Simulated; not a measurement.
# The substitutional impurity Cd_Zn in ZnO (P6_3mc) at charge −1, part 2 of 2

Aim: the structure, spin and electronic states of Cd_Zn in ZnO (P6_3mc) with charge −1. The model is a cell of 72 host atoms with 1 Zn taken out and 1 Cd put in.

Plane-wave PAW DFT, r2SCAN; relaxation and single points of a defect supercell at fixed charge in a uniform background.

So far: The starting structure; Relaxing the atoms, r2SCAN.

**2. Relaxing the atoms, r2SCAN (continued)**

Level of this step: plane-wave PAW DFT, r2SCAN; relaxation of all atoms of a defect supercell at fixed charge in a uniform background; PAW set soft_1.

Relaxation path:

| step | energy less that of the first step (eV) | largest force component (eV/Å) |
| --- | --- | --- |
| 1 | 0.0000 | 2.9494 |
| 2 | -1.4440 | 0.8002 |
| 3 | -1.9459 | 0.0968 |
| 4 | -1.9524 | 0.0192 |
| 5 | -1.9524 | 0.0192 |

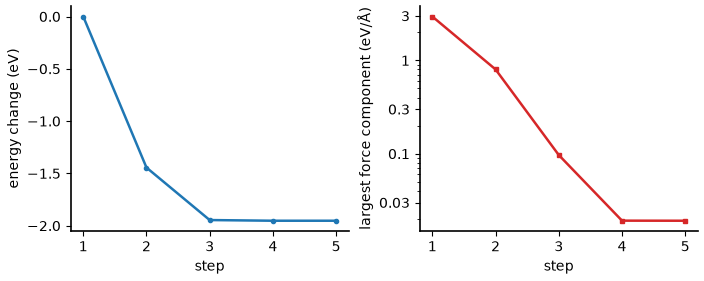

Energy and largest force along the relaxation.

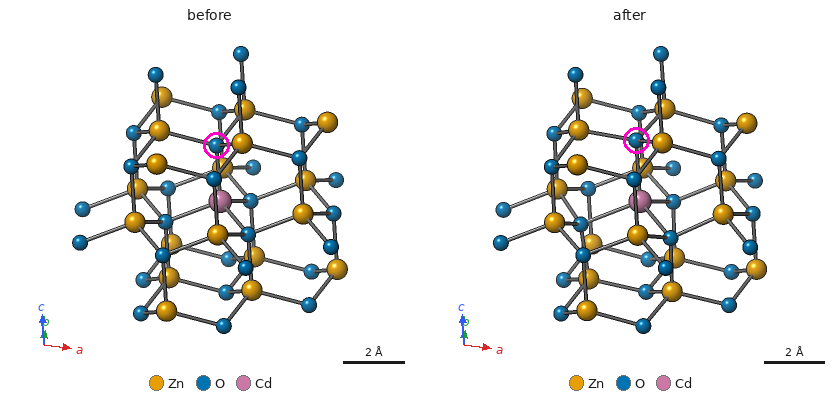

Before and after: the atoms that start within 5 Å of the centre. O40, which moves most, is ringed if it is among them.

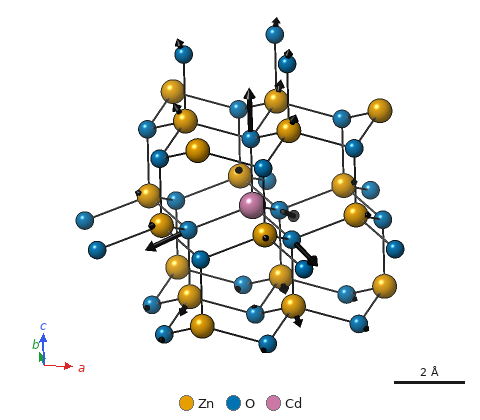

Displacements in the relaxation from the typed sites near the centre, exaggerated, the mean shift taken out; the longest in the cell stands for 0.21 Å.

The atoms that moved most (Å, from the sites as typed, ahead of the random displacement, the mean shift of all atoms taken out):

| atom | dx | dy | dz | length |
| --- | --- | --- | --- | --- |
| O40 | -0.003 | 0.003 | 0.212 | 0.212 |
| O43 | 0.000 | 0.175 | -0.076 | 0.191 |
| O11 | -0.149 | -0.091 | -0.072 | 0.189 |
| O35 | 0.146 | -0.081 | -0.075 | 0.183 |
| Zn45 | -0.001 | 0.034 | 0.050 | 0.061 |
| Zn13 | -0.027 | -0.016 | 0.052 | 0.061 |
| Zn33 | 0.023 | -0.012 | -0.053 | 0.059 |
| Zn41 | 0.001 | 0.022 | -0.052 | 0.057 |

The largest force component ends at 0.0192 eV/Å, within the tolerance of 0.02 eV/Å. The energy fell by 1.95 eV, counted from the randomly displaced start.

Neighbours of Cd38 at the end:

| atom | distance (Å) |
| --- | --- |
| O11 | 2.160 |
| O43 | 2.161 |
| O35 | 2.162 |
| O40 | 2.180 |
| O36 | 3.229 |
| Zn45 | 3.257 |
| Zn13 | 3.257 |
| Zn37 | 3.258 |
| Zn14 | 3.258 |
| Zn46 | 3.261 |
| Zn70 | 3.263 |
| Zn30 | 3.266 |
| Zn9 | 3.268 |
| Zn41 | 3.268 |
| Zn6 | 3.269 |
| Zn62 | 3.270 |

**3. Levels and charges at this geometry**

Defect states can disperse in a cell of this size, so the energy is taken again at a 2×2×2 shifted mesh, on the relaxed structure. This run also reports how far each state near the gap is spread, and the spin density at the nuclei.

The sampling is now a 2×2×2 shifted mesh.

Contents of qm1_M1.point/input.yaml:

```yaml
crystal:
  checkpoint: "../qm1_M1.relax.run"
  host: checkpoint
total_charge: -1
basis:
  ecutwfc: 500
  xc_grid: 2
hamiltonian:
  xc: r2scan
  pseudopotentials: { kind: paw, paw: { folder: soft_1 } }
kpoints:
  mp_grid: { grid: [2, 2, 2], shift: [0.5, 0.5, 0.5] }
magnetization:
  spin_polarized: true
  initial_magnetization: 1
  spin_locking: { lock_magnetization: hard }
scf:
  occupations: { method: fermi_dirac, width: 0.01 }
  max_iter: 100
output:
  forces: true
  eigenvalues: true
  charged_corrections:
    epsilon: [5.3, 5.3, 5.34]
    static_epsilon: [10.07, 10.07, 10.93]
    defect_position: [0.444444, 0.555556, 0.500209]
  eigenstates: { localisation: true }
  populations: true
  efg: {}
  band_densities: [{ bands: [v1, v1] }, { bands: [c1, c1] }]
  write_density: true
  write_potential: true
  volumetric_format: npy
checkpoint:
  read: "../qm1_M1.relax.run"
  write: "../qm1_M1.point.run"
  compress: false
  write_wavefunctions: false
  write_every: 100000
```

Launch:

```bash
$ dft run input.yaml --threads 4 --pin off --max-ram 15073MiB --backend cpu --events-out ev --progress --plain --runs-dir out
```

Numbers of over 12 decimals in the logs are rounded to 6 here.

Output:

```text
[...]
crystal.checkpoint: the structure is that of <dir>, a `relax` run, at its step 5: its result, under r2scan at a charge of -1 e; 72 atoms read, 0 with a starting moment; crystal.structure_sha256 for this input is
Cd: output.efg is read without spin–orbit coupling, which moves field gradients at and beside such atoms by some per cent and up to a factor of two; PAW files take it under magnetization.noncollinear and magnetization.spin_orbit
[...]
Crystal: 72 atoms, lattice volume = 850.248 Å³
Basis set: ecut = 500 eV, 21561 PW (Γ), exchange–correlation on 144×144×160 points (8 copies of the dense FFT grid, shifted against one another)
Bands: 401, of which v1, the nominal top of the filled ones, is band 329 counted from 1 (328 counted from 0)
Symmetry: 1 space group operations
[...]
k-points: 4 of 8 (time reversal used)
[...]
Stability of the state it starts from, as read at its close in the collinear treatment: not read, because the mixer in use, unlike msr1, does not test its closes by its own steps (another_mixer); its run was given moments
Starting moments: Σ|m| = 1 μB on 72 of 72 sites; this step starts from the density that it was given
[...]
SCF iter   9: F=-145149.591519 eV  HF=-145149.591519 eV  |F-HF|=4.63e-9  |Δ(HF+E_count)|=   2.04e-8  Δρ=1.49e-6 (↑1.49e-6 ↓1.49e-6)  dr2=4.62e-8  dr2_τ=6.22e-10  dr2_m=5.04e-10  M=1.000 μB ∫|m|=1.025 μB  ethr=1.52e-11  ⟨swp⟩=7.4  Hψ=16631  notcnv=0
SCF 1 converged in 9 iterations: F = -145149.591519 eV  dr2 = 4.62e-8
[...]
this state was not tested for a lower state beside it, because the mixer in use, unlike msr1, does not test its closes by its own steps (another_mixer; see scf.mixing.algorithm and scf.lower_state_search)
SCF converged after 9 iterations
Magnetization: 1.0000 μB (329.0000 up, 328.0000 down)
Absolute magnetization: 1.0380 μB (∫|ρ↑−ρ↓|, with the PAW one-centre terms)
[...]
Per-site moments (μB) at R_I (Å): [(0.00179242, 0.810335), (0.0017834, 0.810235), (0.010567, 0.811756), [... 69 left out ...]
Free energy (F): -145149.591519 eV
[...]
Internal energy: -145149.591519 eV  (E = F + TS)
E sigma→0 (E₀):  -145149.591519 eV
Fermi energy:    9.373687 (↑ 10.027811, ↓ 8.084442) eV
[...]
--- Forces (eV/Å), atoms counted from 1 ---
  atom   1  Zn    -0.01381866     0.00618574    -0.00118881
  atom   2  Zn    -0.00058802    -0.00821126     0.00336258
  [... 8 atoms left out ...]
  atom  11  O      0.01083613     0.03058093    -0.00173356
  [... 18 atoms left out ...]
  atom  30  Zn     0.00861013    -0.01216434     0.01114813
  [... 4 atoms left out ...]
  atom  35  O     -0.01170058     0.00689102     0.00366747
  atom  36  O     -0.00252861     0.00095632     0.00663867
  atom  37  Zn    -0.00612412     0.00209492     0.01143919
  atom  38  Cd     0.01532451    -0.00567087     0.00064543
  [... 1 atom left out ...]
  atom  40  O      0.00654448    -0.00076244    -0.01711771
  [... 2 atoms left out ...]
  atom  43  O     -0.01168188    -0.02781862     0.01409081
  [... 18 atoms left out ...]
  atom  62  Zn     0.00127800     0.00072321     0.00955177
  [... 7 atoms left out ...]
  atom  70  Zn     0.00989933     0.00135471     0.01389752
  [... 2 atoms left out ...]
  max |Σ_I F_I| component: 2.16e-2 eV/Å
--- PAW observables at the nuclei: V_zz in 10²¹ V/m², potentials from the cell's mean, atoms counted from 1 ---
  [... 20 lines on atoms farther from the defect left out ...]
  atom  11  O  V_zz =    -1.172962   η = 0.0678   by run symmetry: allowed
            electrostatic potential = -624.330030 V   contact ρ = 2155.847156 e/Å³   contact ρ_s (e/Å³): all electrons +0.505136, valence +0.502383
  [... 36 lines on atoms farther from the defect left out ...]
  atom  30  Zn V_zz =    -1.224228   η = 0.7274   by run symmetry: allowed
[...]
atom  35  O  V_zz =    -1.077777   η = 0.0122   by run symmetry: allowed
[...]
atom  36  O  V_zz =    -0.486635   η = 0.1159   by run symmetry: allowed
[...]
atom  37  Zn V_zz =    -1.083105   η = 0.8649   by run symmetry: allowed
[...]
atom  38  Cd V_zz =    +1.008107   η = 0.4408   by run symmetry: allowed
[...]
atom  40  O  V_zz =    -1.091723   η = 0.0682   by run symmetry: allowed
[...]
atom  43  O  V_zz =    -1.193221   η = 0.0341   by run symmetry: allowed
[...]
atom  62  Zn V_zz =    -1.171554   η = 0.7765   by run symmetry: allowed
[...]
atom  70  Zn V_zz =    -1.185290   η = 0.7714   by run symmetry: allowed
[...]
F Makov-Payne    = n/a  (the rows are of the electrons' constant alone; dft place-levels tells what screens the charge)
[...]
--- Band table (eV; the first three rows and the last of 8) ---
[...]
[... further k-points left out ...]
--- Löwdin populations: 72 sites ---
  site symbol       q [e]    m [muB]
     0     Zn     10.5331     0.0145
     1     Zn     10.5326     0.0141
  [... 8 atoms left out ...]
    10      O      7.3148     0.0139
  [... 18 atoms left out ...]
    29     Zn     10.5340     0.0164
  [... 4 atoms left out ...]
    34      O      7.3149     0.0135
    35      O      7.3183     0.0108
    36     Zn     10.5382     0.0181
    37     Cd     18.6100     0.0418
  [... 1 atom left out ...]
    39      O      7.3115     0.0136
  [... 2 atoms left out ...]
    42      O      7.3146     0.0139
  [... 18 atoms left out ...]
    61     Zn     10.5344     0.0165
  [... 7 atoms left out ...]
    69     Zn     10.5338     0.0160
  [... 2 atoms left out ...]
  spilling = 0.009228 (of n_electrons = 657.000000)
--- Band densities, each state counted as filled ---
  window                                       electrons  max residual (eV)  cut levels
  bands: [v1, v1]                    1.000000 + 1.000000             1.3e-4           0
  bands: [c1, c1]                    1.000000 + 1.000000             1.5e-4           0
```

The job ended after 8.5 min (4 threads of Arm Neoverse V1, shared host; peak memory 8.4 GiB).

The column dr2 measures how far the density is from self-consistency, as an energy; F and HF (Harris–Foulkes) agree once it is small.

Under r2SCAN at a 2×2×2 shifted mesh the largest force component on this structure is 0.03 eV/Å.

From eigenstates.tsv, first k-point; energies on the run's zero. The participation number counts the atoms that a state is spread over, of 72; bands count from 0.

| spin | band | energy (eV) | occupation | participation | largest share on | share |
| --- | --- | --- | --- | --- | --- | --- |
| down | 322 | 6.686 | 1.00 | 59.1 | O39 | 0.03 |
| down | 323 | 6.698 | 1.00 | 50.8 | O44 | 0.04 |
| down | 324 | 6.718 | 1.00 | 55.8 | O35 | 0.04 |
| down | 325 | 6.751 | 1.00 | 55.1 | O51 | 0.04 |
| down | 326 | 6.865 | 1.00 | 62.9 | O51 | 0.02 |
| down | 327 | 6.946 | 1.00 | 60.2 | O35 | 0.03 |
| down | 328 | 9.691 | 0.00 | 69.1 | Cd38 | 0.03 |
| down | 329 | 10.516 | 0.00 | 51.8 | Cd38 | 0.06 |
| down | 330 | 10.621 | 0.00 | 59.5 | Zn29 | 0.03 |
| down | 331 | 10.870 | 0.00 | 68.2 | O36 | 0.02 |
| down | 332 | 11.455 | 0.00 | 54.7 | Cd38 | 0.04 |
| up | 323 | 6.681 | 1.00 | 51.3 | O44 | 0.04 |
| up | 324 | 6.700 | 1.00 | 55.8 | O35 | 0.04 |
| up | 325 | 6.732 | 1.00 | 55.3 | O51 | 0.04 |
| up | 326 | 6.847 | 1.00 | 63.0 | O51 | 0.02 |
| up | 327 | 6.929 | 1.00 | 60.5 | O35 | 0.03 |
| up | 328 | 9.648 | 1.00 | 68.7 | Cd38 | 0.03 |
| up | 329 | 10.469 | 0.00 | 51.3 | Cd38 | 0.06 |
| up | 330 | 10.582 | 0.00 | 59.5 | Zn29 | 0.03 |
| up | 331 | 10.829 | 0.00 | 67.9 | O36 | 0.02 |
| up | 332 | 11.413 | 0.00 | 54.6 | Cd38 | 0.04 |
| up | 333 | 11.514 | 0.00 | 57.3 | O63 | 0.03 |

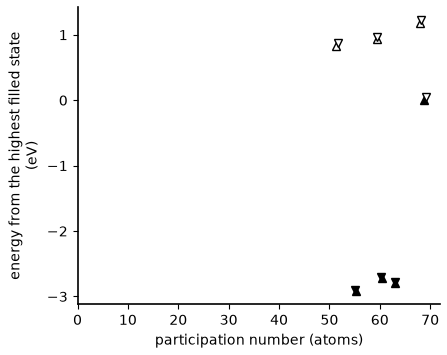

States next to the filling edge at the first k-point: energy against spread. Filled marks are occupied, open marks empty; triangles up and down are the spins.

Löwdin populations of the atoms near the centre, and their excess over far atoms of the same element, which can also hold differences between inequivalent host sites (the log counts sites from 0):

| atom | distance from the centre (Å) | electrons | excess |
| --- | --- | --- | --- |
| Cd38 | 0.01 | 18.610 | - |
| O35 | 2.15 | 7.315 | -0.011 |
| O43 | 2.16 | 7.315 | -0.011 |
| O11 | 2.17 | 7.315 | -0.011 |
| O40 | 2.19 | 7.311 | -0.014 |
| O36 | 3.22 | 7.318 | -0.007 |
| Zn70 | 3.26 | 10.534 | 0.000 |
| Zn37 | 3.26 | 10.538 | 0.004 |

The atoms' spheres hold 0.44 of the 1 μB, none over 0.02 μB.

Contact couplings A = (2/3) μ0 ge μB gN μN ρs / (2S h), for each element's most abundant magnetic isotope:

| atom | isotope | distance from the centre (Å) | contact spin density (e/Å³) | A (MHz) |
| --- | --- | --- | --- | --- |
| Cd38 | 111Cd | 0.01 | 3.35 | -472.1 |
| O40 | 17O | 2.19 | 0.574 | -51.6 |
| O43 | 17O | 2.16 | 0.508 | -45.6 |
| O11 | 17O | 2.17 | 0.505 | -45.4 |
| O35 | 17O | 2.15 | 0.503 | -45.2 |
| O48 | 17O | 3.80 | 0.480 | -43.1 |
| O16 | 17O | 3.80 | 0.479 | -43.0 |
| O64 | 17O | 3.78 | 0.477 | -42.8 |
| O32 | 17O | 3.79 | 0.474 | -42.6 |
| O19 | 17O | 3.79 | 0.469 | -42.2 |

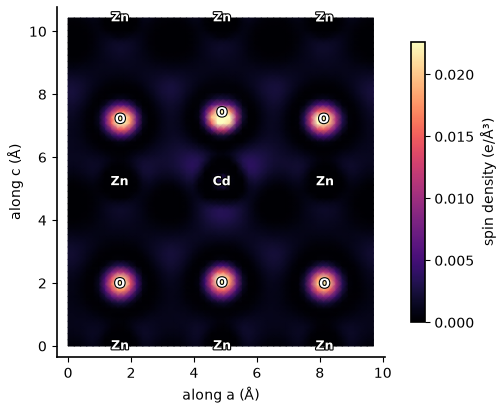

Spin density in the ac plane at fractional y = 0.556, through the centre, with atoms of Zn and O and Cd within 0.45 Å of it.

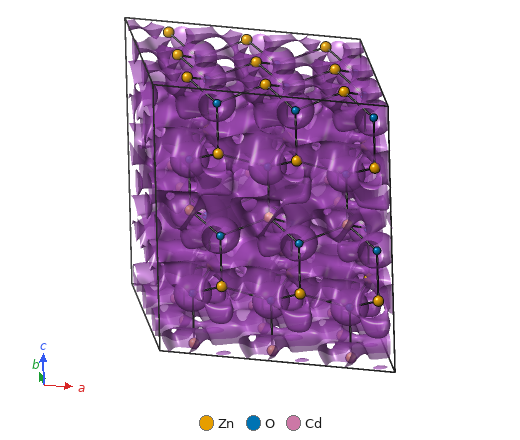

Surface of spin density = 0.0011 e/Å³, which holds about 70 % of the integral of its size.

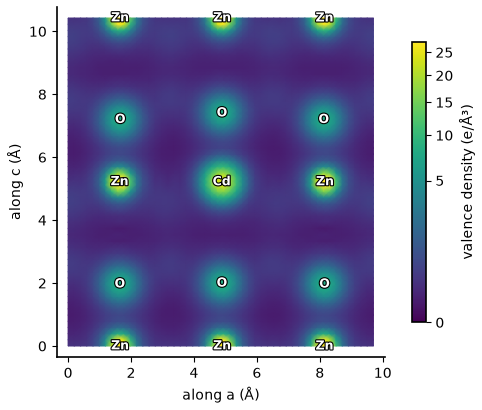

Valence density in the ac plane at fractional y = 0.556, through the centre, with atoms of Zn and O and Cd within 0.45 Å of it. It is the smooth field of the valence electrons, not physical close to the nuclei. The colour scale is stretched toward low values.

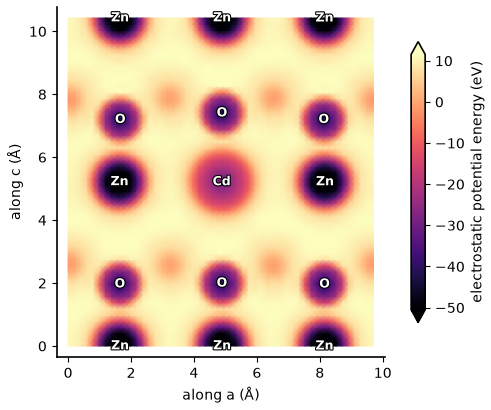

Electrostatic potential energy in the ac plane at fractional y = 0.556, through the centre, with atoms of Zn and O and Cd within 0.45 Å of it. With pseudopotentials it is smooth inside the atoms' cores, unlike the true potential.

From the caveats of place-levels on the r2SCAN run of this state at a 2×2×2 shifted mesh, each cut to its opening words:

- charge −1 (1 μB): it parts from the run at its places by a charge that spreads by about 3.2 Å along one vector (1.5 Å or more is wide), by its potential at epsilon [5.3, 5.3, [...]
- charge −1 (1 μB): a band-filling correction moves a carrier to the host's band edge, which changes its energy by -1.125 eV
- charge −1 (1 μB): its displacements don't fall off away from the defect: farther atoms stand 0.014 Å off the host's places
- charge −1 (1 μB): its moments are held at its close (magnetization.spin_locking), by a field of 0.274 eV a Bohr magneton, and its energy and levels are of the state that this [...]
- charge −1 (1 μB): flagged: stability check not made

**4. What came out**

```json
{
 "charge": "−1",
 "total moment": "1.00 μB, locked in the input",
 "energy gained in the first finished relaxation of this state as set up": "1.95 eV, from the randomly displaced start",
 "largest displacement from the ideal sites": "0.21 Å",
 "neighbours of Cd38": "O 2.16, O 2.16, O 2.16, O 2.18, O 3.23, Zn 3.26, Zn 3.26, Zn 3.26, Zn 3.26, Zn 3.26, Zn 3.26, Zn 3.27, Zn 3.27, Zn 3.27 Å",
 "move of Cd38 off its site": "0.01 Å",
 "states at the filling edge": "highest filled above lowest empty"
}
```

**Reading.** At charge −1 the cell relaxes by 1.95 eV from its start (a figure that depends in part on that start) in its first finished relaxation; after the last one (r2SCAN) atoms stand up to 0.21 Å from the ideal sites. place-levels (r2SCAN) holds charge −1 at 1 μB, and puts (0/−1) at 1.26 eV (with band filling) above the valence top, with a gap of 1.23 eV. The energy fell by 1.952 eV from the randomly displaced start; against the sites as typed, O40 ends farthest off, by 0.21 Å, once the mean shift is taken out. Against a neutral run at the same places, place-levels reads the difference in charge as wide (3.20 Å where it is widest against the cell, wide from 1.46 Å); the carrier so read can be that of either run. Under r2SCAN at a 2×2×2 shifted mesh, the highest filled level lies above the lowest empty one, over k-points or spin channels, under a smearing of 0.01 eV. Under r2SCAN at a 2×2×2 shifted mesh, the place-levels run that reads this state adds a band-filling term of -1.12 eV, which it does where it finds carriers beyond a band edge of the host. Under r2SCAN the spin or a carrier reads as spread out; as far as it is, those hyperfine couplings shrink as the cell grows and aren't those of a centre alone. Keep in mind: r2SCAN makes the gap too small and tends to spread out bound carriers; spin–orbit coupling, which can matter with heavy atoms, is left out.

[Logs are printed without paths, hosts, clocks, repeated set-up lines and the standing remarks that a program may print on its own settings, such as how far it seeks lower states.]

[Hosts, paths, dates, database ids (printed as entryN), source tags and the programs' standing remarks are cut or masked in the printed files.]

[A defect's name tells the site on which it was built; relaxed atoms can leave that site.]

[For some hosts the program warned that the k-mesh of the response run may be too coarse for force constants and the static dielectric constant; such warnings are not shown here.]
